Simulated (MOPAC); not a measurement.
# CH4S (methanethiol) at PM6-D3

What is the adiabatic ionisation energy of CH4S (methanethiol) at PM6-D3? 

The calculation is run with MOPAC 23.2.5.

4 further runs of the same task are left out: 4 set aside as unsound or not needed.

**Measured values to compare with.**

NIST CCCBDB quotes, for the gas: adiabatic ionisation energy 9.44 eV; dipole moment 1.52 D.

CRC Handbook of Chemistry and Physics quotes, for the gas at 298.15 K: heat of formation -5.5 kcal/mol.

The runs below are set against these values where they give the same quantity.

### 1 The structure to begin with

CH4S: 6 atoms, total charge 0, spin state singlet. SMILES: `CS`. All atoms were displaced at random from a relaxed shape. The run starts from this shape.

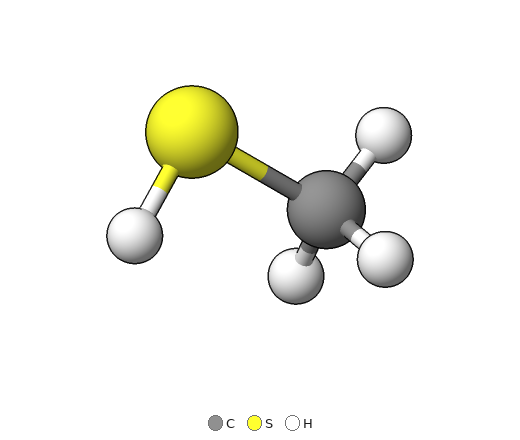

Viewed from a chosen angle; carbon grey, sulfur yellow, hydrogen white.

### 2 A geometry optimisation at PM6-D3

Input file input.mop:

```
pm6-d3 ef disp precise gradients gnorm=0.02 cycles=300 threads=1 aux(precision=6)

CS
C     -0.142197 1    -0.285565 1    -0.380992 1
S      0.558036 1     0.052032 1     1.251591 1
H     -1.194317 1     0.032843 1    -0.442165 1
H     -0.110627 1    -1.360455 1    -0.516071 1
H      0.439428 1     0.197491 1    -1.171891 1
H      0.446828 1     1.376020 1     1.218484 1
```

On the command line:

```console
$ mopac input.mop
```

input.out (excerpt; [...] marks lines left out):

```text
MOPAC v23.2.5
PM6-D3 CALCULATION RESULTS
[...]
 *  GNORM      - EXIT WHEN GRADIENT NORM DROPS BELOW 0.020
[...]
           Empirical Formula: C H4 S  =     6 atoms
      MOLECULAR POINT GROUP   :   Cs
[...]
 CYCLE:     1 TIME:   0.008 TIME LEFT:  2.00D  GRAD.:    20.218 HEAT: -3.428501
[...]
 CYCLE:    24 TIME:   0.008 TIME LEFT:  2.00D  GRAD.:     0.020 HEAT: -3.766584
[...]
     SCF FIELD WAS ACHIEVED
[...]
                              SUM =         -3.76658 KCAL/MOL = FINAL HEAT OF FORMATION
          TOTAL ENERGY            =       -351.40569 EV
          ELECTRONIC ENERGY       =       -841.20547 EV
          CORE-CORE REPULSION     =        489.79978 EV
          COSMO AREA              =         82.24 SQUARE ANGSTROMS
          COSMO VOLUME            =         65.40 CUBIC ANGSTROMS
          GRADIENT NORM           =          0.01990          =       0.00812 PER ATOM
          IONIZATION POTENTIAL    =          8.915676 EV
          HOMO LUMO ENERGIES (EV) =         -8.916  0.552
          NO. OF FILLED LEVELS    =          7
          MOLECULAR WEIGHT        =         48.1026         POINT GROUP:  Cs
[...]
                             CARTESIAN COORDINATES
   1    C       -0.143864748    -0.289328956    -0.379452979
   2    S        0.560514452     0.055307966     1.251196361
   3    H       -1.186714528     0.037505461    -0.452773719
   4    H       -0.119152109    -1.376619637    -0.537893060
   5    H        0.433259381     0.180822707    -1.182953699
   6    H        0.445698182     1.398707755     1.258890386
           Empirical Formula: C H4 S  =     6 atoms
      MOLECULAR POINT GROUP   :   Cs
[...]
              NET ATOMIC CHARGES AND DIPOLE CONTRIBUTIONS
  ATOM NO.   TYPE          CHARGE      No. of ELECS.   s-Pop       p-Pop       d-Pop
    1          C          -0.499013        4.4990     1.10001     3.39900
    2          S          -0.202433        6.2024     1.92155     4.14716     0.13372
    3          H           0.171828        0.8282     0.82817
    4          H           0.181838        0.8182     0.81816
    5          H           0.171828        0.8282     0.82817
    6          H           0.175951        0.8240     0.82405
 DIPOLE           X         Y         Z       TOTAL
 POINT-CHG.    -0.549     0.800    -1.063     1.439
 HYBRID        -0.177    -0.137    -0.419     0.475
 SUM           -0.726     0.662    -1.482     1.779
[...]
 * JOB ENDED NORMALLY *
[...]
```

Run time: 0.08 s. Hardware: 1 thread of Arm Neoverse N1, shared host.

Step by step:

```csv
step,energy from the first frame kept (eV),largest force (eV/Å)
0,0.0000,0.5623
1,-0.0029,0.6844
2,-0.0088,0.4895
3,-0.0110,0.3847
4,-0.0142,0.0567
5,-0.0144,0.0657
6,-0.0146,0.0289
7,-0.0146,0.0157
8,-0.0147,0.0088
9,-0.0147,0.0025
10,-0.0147,0.0020
11,-0.0147,0.0015
12,-0.0147,0.0009
13,-0.0147,0.0007
14,-0.0147,0.0009
15,-0.0147,0.0012
16,-0.0147,0.0014
17,-0.0147,0.0013
18,-0.0147,0.0060
19,-0.0144,0.0349
20,-0.0147,0.0026
21,-0.0147,0.0012
22,-0.0147,0.0006
23,-0.0147,0.0004
```

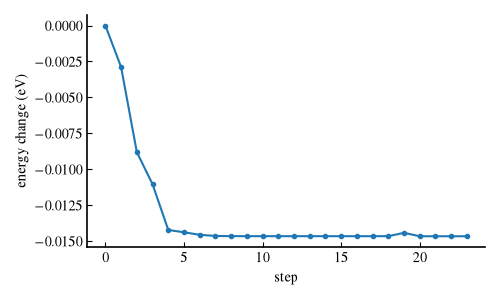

Energy along the run.

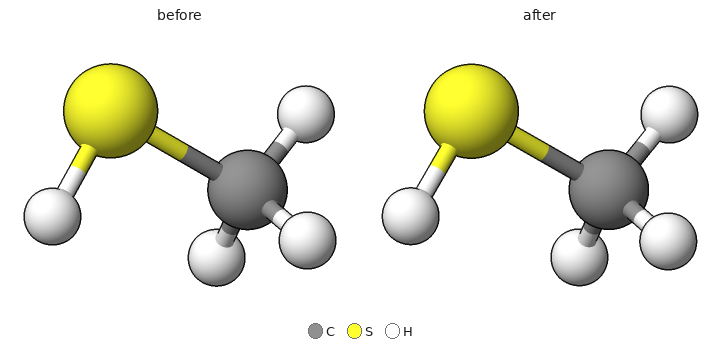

Before and after, at one scale.

After the run. Bond lengths: C1–S2 1.809 Å, C1–H3 1.095 Å, C1–H4 1.099 Å, C1–H5 1.095 Å, S2–H6 1.348 Å. Angles: C1–S2–H6 99.3°, S2–C1–H3 112.0°, S2–C1–H4 108.0°, S2–C1–H5 112.0°, H3–C1–H4 107.9°, H3–C1–H5 108.9°, H4–C1–H5 107.9°.

### 3 The doublet cation: a geometry optimisation at PM6-D3

Input file mol.mop:

```
PM6-D3 GNORM=0.05 CYCLES=300 UHF DISP CHARGE=1 AUX(PRECISION=9) THREADS=1
optimise of CH4S

C     -0.143865 1    -0.289329 1    -0.379453 1
S      0.560514 1     0.055308 1     1.251196 1
H     -1.186715 1     0.037505 1    -0.452774 1
H     -0.119152 1    -1.376620 1    -0.537893 1
H      0.433259 1     0.180823 1    -1.182954 1
H      0.445698 1     1.398708 1     1.258890 1
```

On the command line:

```console
$ mopac mol.mop
```

mol.out (excerpt; [...] marks lines left out):

```text
MOPAC v23.2.5
PM6-D3 CALCULATION RESULTS
[...]
 *  GNORM      - EXIT WHEN GRADIENT NORM DROPS BELOW 0.050
[...]
           Empirical Formula: C H4 S  =     6 atoms
      MOLECULAR POINT GROUP   :   Cs
[...]
 CYCLE:     1 TIME:   0.016 TIME LEFT:  2.00D  GRAD.:    67.070 HEAT:  196.4189
[...]
 CYCLE:    13 TIME:   0.000 TIME LEFT:  2.00D  GRAD.:     0.047 HEAT:  193.4427
[...]
     SCF FIELD WAS ACHIEVED
[...]
                              SUM =        193.44268 KCAL/MOL = FINAL HEAT OF FORMATION
          TOTAL ENERGY            =       -342.85501 EV
          ELECTRONIC ENERGY       =       -838.49555 EV
          CORE-CORE REPULSION     =        495.64054 EV
          COSMO AREA              =         81.12 SQUARE ANGSTROMS
          COSMO VOLUME            =         64.17 CUBIC ANGSTROMS
          GRADIENT NORM           =          0.04700          =       0.01919 PER ATOM
          IONIZATION POTENTIAL    =         16.106551 EV
          ALPHA SOMO LUMO (EV)    =        -16.107 -6.014
          BETA  SOMO LUMO (EV)    =        -16.257 -8.073
          NO. OF ALPHA ELECTRONS  =          7
          NO. OF BETA  ELECTRONS  =          6
          MOLECULAR WEIGHT        =         48.1026         POINT GROUP:  Cs
[...]
              NET ATOMIC CHARGES AND DIPOLE CONTRIBUTIONS
  ATOM NO.   TYPE          CHARGE      No. of ELECS.   s-Pop       p-Pop       d-Pop
    1          C          -0.771725        4.7717     1.11533     3.65640
    2          S           0.788636        5.2114     1.86885     3.13603     0.20649
    3          H           0.275993        0.7240     0.72401
    4          H           0.276251        0.7237     0.72375
    5          H           0.276459        0.7235     0.72354
    6          H           0.154386        0.8456     0.84561
 DIPOLE           X         Y         Z       TOTAL
 POINT-CHG.     0.084     0.864     0.365     0.941
 HYBRID        -0.337     0.010    -0.738     0.812
 SUM           -0.254     0.874    -0.373     0.983
[...]
                    (S**2)  =    0.762544
[...]
 * JOB ENDED NORMALLY *
[...]
```

Run time: 0.08 s. Hardware: 1 thread of Arm Neoverse N1, shared host.

The path in brief:

```csv
step,energy from the first frame kept (eV),largest force (eV/Å)
0,0.0000,2.3558
1,-0.1022,1.0111
2,-0.1209,0.3121
3,-0.1248,0.2997
4,-0.1272,0.1359
5,-0.1284,0.0794
6,-0.1289,0.0282
7,-0.1290,0.0178
8,-0.1290,0.0120
9,-0.1291,0.0084
10,-0.1291,0.0042
11,-0.1291,0.0020
12,-0.1291,0.0012
```

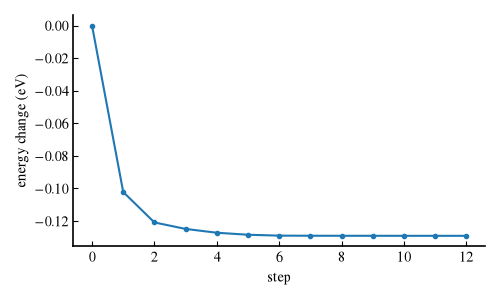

Energy along the run.

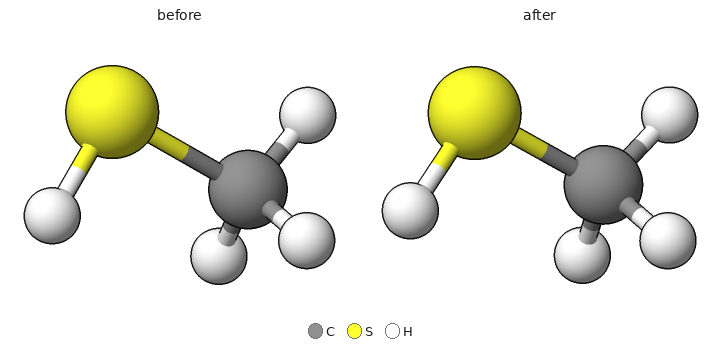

Before and after, at one scale.

After the run. Bond lengths: C1–S2 1.707 Å, C1–H3 1.120 Å, C1–H4 1.121 Å, C1–H5 1.121 Å, S2–H6 1.337 Å. Angles: C1–S2–H6 103.4°, S2–C1–H3 116.6°, S2–C1–H4 112.9°, S2–C1–H5 116.4°, H3–C1–H4 103.4°, H3–C1–H5 102.3°, H4–C1–H5 103.4°.

### 4 What came out

At PM6-D3:

```
                                                               quantity           value
                                 run 1, PM6-D3: total energy at the end    -12.91392 Eh
                                           run 1, PM6-D3: dipole moment          1.78 D
                                             run 1, PM6-D3: HOMO energy        -8.92 eV
                                             run 1, PM6-D3: LUMO energy         0.55 eV
                                           run 1, PM6-D3: HOMO–LUMO gap         9.47 eV
                                       run 1, PM6-D3: dispersion energy    -1.68 kJ/mol
                                       run 1, PM6-D3: heat of formation   -3.8 kcal/mol
                                doublet cation: total energy at the end    -12.59969 Eh
                             doublet cation: HOMO energy (over α and β)       -16.11 eV
                             doublet cation: LUMO energy (over α and β)        -8.07 eV
                                      doublet cation: dispersion energy    -1.57 kJ/mol
                                      doublet cation: heat of formation  193.4 kcal/mol
                                                   doublet cation: ⟨S²⟩           0.763
adiabatic ionisation energy (to the doublet cation, no zero-point term)        8.552 eV
```

In words: The adiabatic ionisation energy (to the doublet cation, no zero-point term) is 8.55 eV (825 kJ/mol). The measured adiabatic value is 9.44 eV (NIST CCCBDB), which includes the change in zero-point energy. The optimisation (run 1, PM6-D3) took 23 steps and changed the energy by -0.015 eV. The measured dipole moment is 1.52 D (NIST CCCBDB); the computed value is 0.26 D (17 %) too high. The measured heat of formation at 298 K is -5.5 kcal/mol (CRC Handbook of Chemistry and Physics); the method is off by +1.7 kcal/mol. The optimisation (doublet cation) took 12 steps and changed the energy by -0.129 eV.
